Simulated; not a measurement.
# The substitutional impurity P_O in SrO (Fm-3m) at charge +1, part 2 of 2

How does the lattice of SrO (Fm-3m) respond to P_O at charge +1, and which states lie at the filling edge? The model is a cell of 54 host atoms with 1 O taken out and 1 P put in.

Plane-wave PAW DFT, r2SCAN; relaxation and single points of a defect supercell at fixed charge in a uniform background.

So far: The starting structure; Relaxing the atoms, r2SCAN.

### 3. Single point

Level of this step: plane-wave PAW DFT, r2SCAN; single point of a charged defect supercell on the structure relaxed with r2SCAN; PAW set soft_1.

Defect states can disperse in a cell of this size, so the energy is taken again at a 2×2×2 shifted mesh, on the relaxed structure. This run also reports how far each state near the gap is spread.

The sampling is now a 2×2×2 shifted mesh.

qp1.point/input.yaml

```yaml
crystal:
  checkpoint: "../qp1.relax_smeared.run"
  host: checkpoint
total_charge: 1
basis:
  ecutwfc: 500
  xc_grid: 2
hamiltonian:
  xc: r2scan
  pseudopotentials: { kind: paw, paw: { folder: soft_1 } }
kpoints:
  mp_grid: { grid: [2, 2, 2], shift: [0.5, 0.5, 0.5] }
scf:
  occupations: { method: fermi_dirac, width: 0.01 }
  max_iter: 100
output:
  forces: true
  eigenvalues: true
  charged_corrections:
    epsilon: 3.86
    static_epsilon: 21.43
    defect_position: [0.666667, 0.666667, 0.333333]
  eigenstates: { localisation: true }
  populations: true
  band_densities: [{ bands: [v1, v1] }, { bands: [c1, c1] }]
  write_density: true
  write_potential: true
  volumetric_format: npy
checkpoint:
  read: "../qp1.relax_smeared.run"
  write: "../qp1.point.run"
  compress: false
  write_wavefunctions: false
  write_every: 100000
```

Run with:

```sh
> dft run input.yaml --threads 4 --pin off --max-ram 15073MiB --backend cpu --events-out ev --progress --plain --runs-dir out
```

Numbers of over 12 decimals in the logs are rounded to 6 here.

Output:

```text
[...]
crystal.checkpoint: the structure is that of <dir>, a `relax` run, at its step 7: its result, under r2scan at a charge of 1 e; 54 atoms read, 0 with a starting moment; crystal.structure_sha256 for this input is
[...]
Crystal: 54 atoms, lattice volume = 927.516 Å³
Basis set: ecut = 500 eV, 23505 PW (Γ), exchange–correlation on 160×160×160 points (8 copies of the dense FFT grid, shifted against one another)
Bands: 269, of which v1, the nominal top of the filled ones, is band 215 counted from 1 (214 counted from 0)
Symmetry: 1 space group operations
[...]
k-points: 4 of 8 (time reversal used)
[...]
SCF iter  12: F=-111625.249534 eV  HF=-111625.249534 eV  |F-HF|=7.36e-9  |Δ(HF+E_count)|=   1.43e-8  Δρ=1.65e-6  dr2=2.13e-8  dr2_τ=1.28e-9  ethr=2.33e-11  ⟨swp⟩=19.2  Hψ=10299  notcnv=0
SCF 1 converged in 12 iterations: F = -111625.249534 eV  dr2 = 2.13e-8
[...]
SCF converged after 12 iterations
Free energy (F): -111625.249534 eV
[...]
Internal energy: -111625.226250 eV  (E = F + TS)
E sigma→0 (E₀):  -111625.237892 eV
Entropy (-TS):   -0.023285 eV (-0.431 meV/atom)
Fermi energy:    8.034329 eV
[...]
--- Forces (eV/Å), atoms counted from 1 ---
  atom   1  Sr    -0.00013168    -0.00195395     0.00795221
  atom   2  O     -0.00189489     0.00711749    -0.00753996
  [... 11 atoms left out ...]
  atom  14  O     -0.00280140     0.00608443     0.00390140
  [... 7 atoms left out ...]
  atom  22  O      0.00226021    -0.00564488    -0.00592636
  [... 4 atoms left out ...]
  atom  27  Sr     0.00747440     0.03418968    -0.00686631
  [... 3 atoms left out ...]
  atom  31  Sr     0.00832296    -0.00641509     0.03455685
  [... 1 atom left out ...]
  atom  33  Sr     0.00910403    -0.00714078    -0.00633690
  [... 4 atoms left out ...]
  atom  38  O     -0.00008078    -0.00627166     0.00599016
  [... 4 atoms left out ...]
  atom  43  Sr    -0.00621996     0.00723041     0.00675943
  [... 1 atom left out ...]
  atom  45  Sr    -0.00753417     0.00792047    -0.03348721
  [... 3 atoms left out ...]
  atom  49  Sr    -0.00693848    -0.03408621     0.00645675
  [... 2 atoms left out ...]
  atom  52  P     -0.00072509     0.00128503     0.00107029
  [... 2 atoms left out ...]
  max |Σ_I F_I| component: 7.91e-3 eV/Å
--- Charged-cell corrections in eV (Makov–Payne, q = +1.000 e, ε = 3.860 of the electrons, 21.430 with the ions) ---
[...]
E_corr1          = +0.552417  (monopole, q²α_M/2εL)
  F Makov-Payne    = n/a  (the rows are of the electrons' constant alone; dft place-levels tells what screens the charge)
[...]
--- Band table (eV) ---
[...]
[... further k-points left out ...]
--- Löwdin populations: 54 sites ---
  site symbol       q [e]
     0     Sr      8.3274
     1      O      7.3551
  [... 11 atoms left out ...]
    13      O      7.3493
  [... 7 atoms left out ...]
    21      O      7.3492
  [... 4 atoms left out ...]
    26     Sr      8.3278
  [... 3 atoms left out ...]
    30     Sr      8.3278
  [... 1 atom left out ...]
    32     Sr      8.3278
  [... 4 atoms left out ...]
    37      O      7.3479
  [... 4 atoms left out ...]
    42     Sr      8.3278
  [... 1 atom left out ...]
    44     Sr      8.3278
  [... 3 atoms left out ...]
    48     Sr      8.3278
  [... 2 atoms left out ...]
    51      P      6.1192
  [... 2 atoms left out ...]
  spilling = 0.017877 (of n_electrons = 430.000000)
--- Band densities, each state counted as filled ---
  window                                       electrons  max residual (eV)  cut levels
  bands: [v1, v1]                               2.000000             2.2e-8           0
  bands: [c1, c1]                               2.000000             2.7e-8           0
```

Run time: 2.9 min. Hardware: 4 threads of Intel Xeon Platinum 8175M at 2.50GHz (Skylake/Cascade Lake), shared host; peak memory 5.6 GiB; 11 min of CPU time.

Under r2SCAN at a 2×2×2 shifted mesh the largest force component on this structure is 0.03 eV/Å.

States next to the filling edge at the first k-point, on the run's own zero (eigenstates.tsv). The participation number counts the atoms that a state is spread over, of 54; bands count from 0.

```csv
spin,band,energy (eV),occupation,participation,largest share on,share
both,208,7.482,2.00,16.6,O4,0.09
both,209,7.487,2.00,17.8,O42,0.10
both,210,7.487,2.00,18.2,O6,0.09
both,211,7.564,2.00,17.4,O42,0.08
both,212,7.564,2.00,17.4,O6,0.08
both,213,8.015,1.74,3.5,P52,0.52
both,214,8.061,0.13,3.7,P52,0.50
both,215,8.062,0.12,3.7,P52,0.50
both,216,11.832,0.00,48.9,Sr43,0.03
both,217,11.833,0.00,49.0,Sr31,0.03
both,218,11.919,0.00,46.5,P52,0.04
```

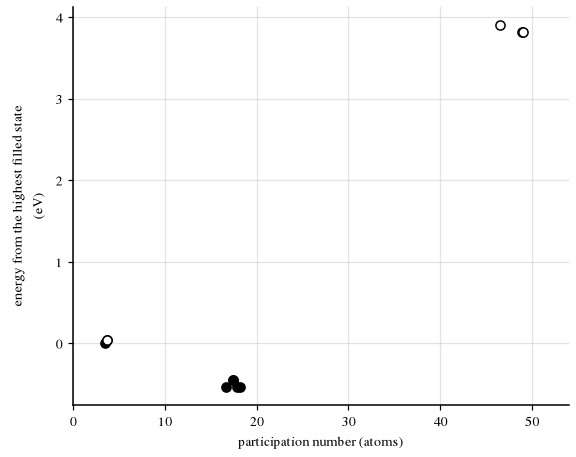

States next to the filling edge at the first k-point: energy against spread. Filled marks are occupied, open marks empty.

Löwdin populations of the atoms near the centre, and their excess over far atoms of the same element, which can also hold differences between inequivalent host sites (the log counts sites from 0):

```
atom  distance from the centre (Å)  electrons  excess
 P52                          0.01      6.119       -
Sr49                          2.80      8.328   0.001
Sr31                          2.80      8.328   0.001
Sr43                          2.81      8.328   0.001
Sr33                          2.81      8.328   0.001
Sr45                          2.81      8.328   0.001
Sr27                          2.81      8.328   0.001
 O38                          3.66      7.348  -0.016
```

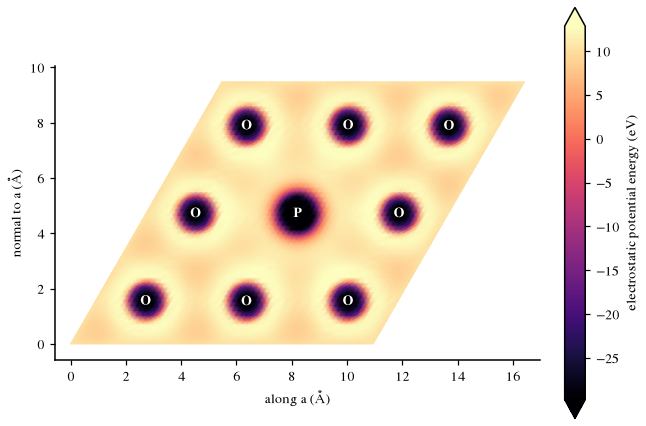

Electrostatic potential energy in the ac plane at fractional y = 0.667, through the centre, with atoms of O and P within 0.45 Å of it. With pseudopotentials it is smooth inside the atoms' cores, unlike the true potential.

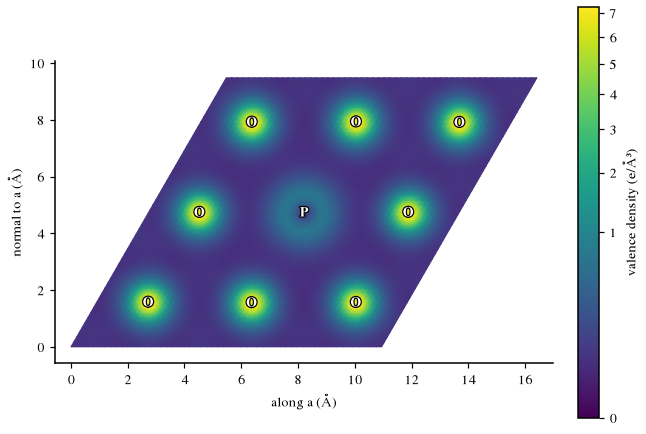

Valence density in the ac plane at fractional y = 0.667, through the centre, with atoms of O and P within 0.45 Å of it. It is the smooth field of the valence electrons, not physical close to the nuclei. The colour scale is stretched toward low values.

From the caveats of place-levels on the r2SCAN run of this state at a 2×2×2 shifted mesh, each cut to its opening words:

- charge +1: its alignment with the host at atomic sites is doubtful: the cell is too small to show whether the defect's potential has decayed: take a larger one

### 4. Outcome

| Quantity | Value |
| --- | --- |
| charge | +1 |
| total moment | none, the run has no spin polarisation |
| energy over the lowest state of this charge, uncorrected | 0.57 eV |
| energy gained in the first finished relaxation of this state as set up | 2.44 eV, from the randomly displaced start |
| largest displacement from the ideal sites | 0.23 Å |
| neighbours of P52 | Sr 2.81, Sr 2.81, Sr 2.81, Sr 2.81, Sr 2.81, Sr 2.81 Å |
| correction by place-levels, image charge and alignment (r2SCAN) | 0.25 eV |
| move of P52 off its site | 0.00 Å |
| states at the filling edge | filled in part |

In words: At charge +1 the cell relaxes by 2.44 eV from its start (a figure that depends in part on that start) in its first finished relaxation; after the last one (r2SCAN) atoms stand up to 0.23 Å from the ideal sites. place-levels (r2SCAN) holds charge +1 at 2 μB (lowest) and 0 μB (0.56 eV over the lowest), and puts (+1/0) at 0.75 eV above the valence top, with a gap of 3.80 eV. Another run of this charge, with another spin or start, lies 0.57 eV lower under r2SCAN at a 2×2×2 shifted mesh, so this is not the ground state. The energy fell by 2.443 eV from the randomly displaced start; against the sites as typed, Sr49 ends farthest off, by 0.23 Å, once the mean shift is taken out. Under r2SCAN at a 2×2×2 shifted mesh, some levels at the filling edge are filled in part, under a smearing of 0.01 eV. Fixed occupations did not converge here, and a width of 0.01 eV did. What this leaves open: r2SCAN makes the gap too small and tends to spread out bound carriers.

[Logs are printed without paths, hosts, clocks, repeated set-up lines and the standing remarks that a program may print on its own settings, such as how far it seeks lower states.]

[Hosts, paths, dates, database ids (printed as entryN), source tags and the programs' standing remarks are cut or masked in the printed files.]

[A defect's name tells the site on which it was built; relaxed atoms can leave that site.]

[For some hosts the program warned that the k-mesh of the response run may be too coarse for force constants and the static dielectric constant; such warnings are not shown here.]
